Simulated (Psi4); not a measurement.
# C2H3F3 (SMILES CC(F)(F)F) at HF/3-21G

What is the energy change on altering one bond length of C2H3F3 at HF/3-21G? 

The results are computed with Psi4 1.11.

3 further runs of the same task are left out: 2 that didn't finish, 1 set aside as unsound or not needed.

**Measured values to compare with.**

NIST CCCBDB quotes, for the gas: dipole moment 2.32 D.

The results are compared with them further down.

## (1) The system as given

The species is C2H3F3 (8 atoms), meant as a singlet with charge 0. SMILES: `CC(F)(F)F`. The shape is that of a PBE0-D4/def2-TZVP optimisation.

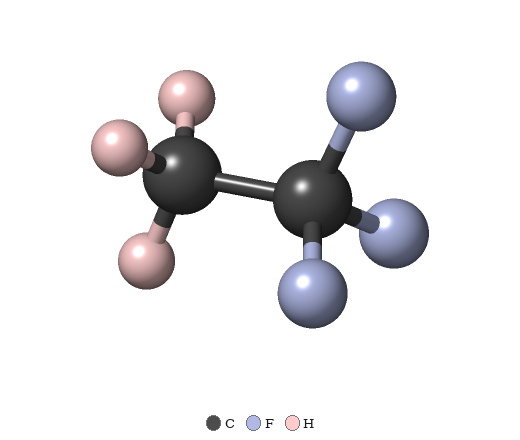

The structure, seen from a chosen angle (carbon dark grey, fluorine light blue, hydrogen pink).

## (2) A single-point energy at HF/3-21G

The input, input.json:

```json
{
 "schema_name": "qcschema_input",
 "schema_version": 1,
 "molecule": {
  "schema_name": "qcschema_molecule",
  "schema_version": 2,
  "symbols": ["C", "C", "F", "F", "F", "H", "H", "H"],
  "geometry": [-1.16293746, -0.26739625, 0.89100587, 1.05371129, 0.2076809, -0.80067696, 3.19892838, -0.72187538, 0.17744528, 0.74681976, -0.86587251, -3.07590721, 1.42523144, 2.68397801, -1.19033849, -0.83450306, 0.63457003, 2.71156802, -1.39461788, -2.29526135, 1.15500061, -2.85839974, 0.5160842, 0.02645617],
  "molecular_charge": 0,
  "molecular_multiplicity": 1,
  "fix_symmetry": "c1"
 },
 "driver": "energy",
 "model": {
  "method": "scf",
  "basis": "3-21G"
 },
 "keywords": {
  "puream": true,
  "e_convergence": 1e-09,
  "d_convergence": 1e-08,
  "scf_type": "pk",
  "scf_properties": ["LOWDIN_CHARGES", "QUADRUPOLE", "DIPOLE"]
 }
}
```

Started as:

```sh
$ psi4 --qcschema input.json -n 1 --memory 1600MB
```

stdout:

```text
[...]
  Running in c1 symmetry.
[...]
  Nuclear repulsion =  202.116393240640150
[...]
  Multiplicity = 1
[...]
  Nalpha       = 21
  Nbeta        = 21
[...]
    Number of basis functions: 51
[...]
   @RHF iter   1:  -373.66661993452476   -6.24519e-01   9.77002e-03 DIIS/ADIIS
[...]
   @RHF iter  10:  -373.78916517467547   -6.08225e-12   8.02720e-09 DIIS
[...]
    Orbital Energies [Eh]
    ---------------------
    Doubly Occupied:
       1A    -26.202217     2A    -26.201013     3A    -26.200977
       4A    -11.454422     5A    -11.203793     6A     -1.724066
       7A     -1.619733     8A     -1.619674     9A     -1.076055
      10A     -0.902746    11A     -0.802981    12A     -0.802975
      13A     -0.774674    14A     -0.686170    15A     -0.686156
      16A     -0.638299    17A     -0.638273    18A     -0.626068
      19A     -0.590472    20A     -0.590451    21A     -0.555120
[...]
  @RHF Final Energy:  -373.78916517467547
   => Energetics <=
    Nuclear Repulsion Energy =            202.1163932406401500
    One-Electron Energy =                -920.6184426341582139
    Two-Electron Energy =                 344.7128842188425892
    Total Energy =                       -373.7891651746754746
[...]
 Multipole Moments:
 ------------------------------------------------------------------------------------
     Multipole            Electronic (a.u.)      Nuclear  (a.u.)        Total (a.u.)
 ------------------------------------------------------------------------------------
 L = 1.  Multiply by 2.5417464519 to convert [e a0] to [Debye]
 Dipole X            :          4.3665326           -5.1944266           -0.8278939
 Dipole Y            :          0.9357746           -1.1129572           -0.1771826
 Dipole Z            :         -3.3323734            3.9643358            0.6319624
 Magnitude           :                                                    1.0564935
 L = 2.  Multiply by 1.3450342976 to convert [e a0^2] to [Debye ang]
 Quadrupole XX       :       -118.0529649           98.4297917          -19.6231733
 Quadrupole XY       :         -3.4725972            3.8556054            0.3830082
[...]
```

The result, in JSON:

```text
{
 "driver": "energy",
 "model": {
  "method": "scf",
  "basis": "3-21G"
 },
 "success": true,
 "return_result": -373.7891651746755,
 "properties": {
  "calcinfo_nbasis": 51,
  "calcinfo_nmo": 51,
  "calcinfo_nalpha": 21,
  "calcinfo_nbeta": 21,
  "calcinfo_natom": 8,
  "nuclear_repulsion_energy": 202.11639324064015,
  "return_energy": -373.7891651746755,
  "scf_one_electron_energy": -920.6184426341582,
  "scf_two_electron_energy": 344.7128842188426,
  "scf_dipole_moment": [-0.8278939430256873, -0.1771826110237813, 0.6319624032332705],
  "scf_total_energy": -373.7891651746755,
  "scf_iterations": 10
 }
}
```

Run time: 3 s. Hardware: 1 thread of Intel Xeon at 2.70GHz, shared host; peak memory 0.19 GiB.

## (3) The distorted shape at the same level

The input, calc.inp:

```
memory 1.6 GB

molecule geom {
  C     -1.201938    -0.267208     0.919129
  C      0.557600     0.109900    -0.423700
  F      1.692800    -0.382000     0.093900
  F      0.395200    -0.458200    -1.627700
  F      0.754200     1.420300    -0.629900
  H     -1.028138     0.210092     1.882529
  H     -1.324538    -1.340308     1.058829
  H     -2.099138     0.147392     0.461629
  units angstrom
  symmetry c1
}

set globals {
  basis         3-21G
  puream        true
  e_convergence 1e-09
  d_convergence 1e-08
  scf_type      pk
}

energy_value, wavefunction = energy("scf", return_wfn=True)
oeprop(wavefunction, "MAYER_INDICES", "MULLIKEN_CHARGES", "WIBERG_LOWDIN_INDICES")
```

Started as:

```sh
$ psi4 calc.inp calc.out -n 1
```

calc.out:

```text
[...]
  Running in c1 symmetry.
[...]
  Nuclear repulsion =  185.865489076026563
[...]
  Multiplicity = 1
[...]
  Nalpha       = 21
  Nbeta        = 21
[...]
    Number of basis functions: 51
[...]
   @RHF iter   1:  -373.48283132150107   -1.10075e+00   1.10561e-02 ADIIS/DIIS
[...]
   @RHF iter  11:  -373.67239999038122   -2.72848e-12   4.91759e-09 DIIS
[...]
    Orbital Energies [Eh]
    ---------------------
    Doubly Occupied:
       1A    -26.205634     2A    -26.204414     3A    -26.204377
       4A    -11.476131     5A    -11.252942     6A     -1.720452
       7A     -1.617583     8A     -1.617525     9A     -0.970015
      10A     -0.917410    11A     -0.791955    12A     -0.791951
      13A     -0.769467    14A     -0.675499    15A     -0.675477
      16A     -0.636877    17A     -0.636853    18A     -0.627570
      19A     -0.598205    20A     -0.598183    21A     -0.421206
[...]
  @RHF Final Energy:  -373.67239999038122
   => Energetics <=
    Nuclear Repulsion Energy =            185.8654890760265630
    One-Electron Energy =                -888.2563303338953347
    Two-Electron Energy =                 328.7184412674874920
    Total Energy =                       -373.6723999903812228
[...]
 Multipole Moments:
 ------------------------------------------------------------------------------------
     Multipole            Electronic (a.u.)      Nuclear  (a.u.)        Total (a.u.)
 ------------------------------------------------------------------------------------
 L = 1.  Multiply by 2.5417464519 to convert [e a0] to [Debye]
 Dipole X            :          5.8616078           -6.8458626           -0.9842548
 Dipole Y            :          1.2561994           -1.4668963           -0.2106969
 Dipole Z            :         -4.4733716            5.2246644            0.7512928
 Magnitude           :                                                    1.2560221
[...]
  Mulliken Charges: (a.u.)
   Center  Symbol    Alpha    Beta     Spin     Total
       1     C     3.30716  3.30716  0.00000 -0.61431
       2     C     2.45612  2.45612  0.00000  1.08777
       3     F     4.69768  4.69768  0.00000 -0.39536
       4     F     4.69769  4.69769  0.00000 -0.39537
       5     F     4.69768  4.69768  0.00000 -0.39535
       6     H     0.38123  0.38123  0.00000  0.23754
       7     H     0.38122  0.38122  0.00000  0.23755
       8     H     0.38123  0.38123  0.00000  0.23754
   Total alpha = 21.00000, Total beta = 21.00000, Total charge = -0.00000
[...]
```

Run time: 3.6 s. Hardware: 1 thread of Intel Xeon at 2.70GHz, shared host; peak memory 0.19 GiB.

## (4) What came out

At HF/3-21G:

```
                                                         quantity          value
                                        first shape: total energy  -373.78917 Eh
                                       first shape: dipole moment         2.69 D
                                         first shape: HOMO energy      -15.11 eV
                                         first shape: LUMO energy        7.47 eV
                                       first shape: HOMO–LUMO gap       22.57 eV
                                    distorted shape: total energy  -373.67240 Eh
                                   distorted shape: dipole moment         3.19 D
                                     distorted shape: HOMO energy      -11.46 eV
                                     distorted shape: LUMO energy        2.93 eV
                                   distorted shape: HOMO–LUMO gap       14.39 eV
energy change with the C1–C2 bond stretched from 1.497 to 2.245 Å       3.177 eV
```

What this shows: With the C1–C2 bond stretched from 1.497 to 2.245 Å the energy rises by 3.18 eV (73 kcal/mol). The first shape isn't relaxed at this level, so the change isn't measured from a minimum. Experiment gives 2.32 D for the dipole moment (NIST CCCBDB), so the computed value is 0.37 D (16 %) too high. Mulliken charges (distorted shape) run from -0.61 on C1 to +1.09 on C2; they depend strongly on the basis.
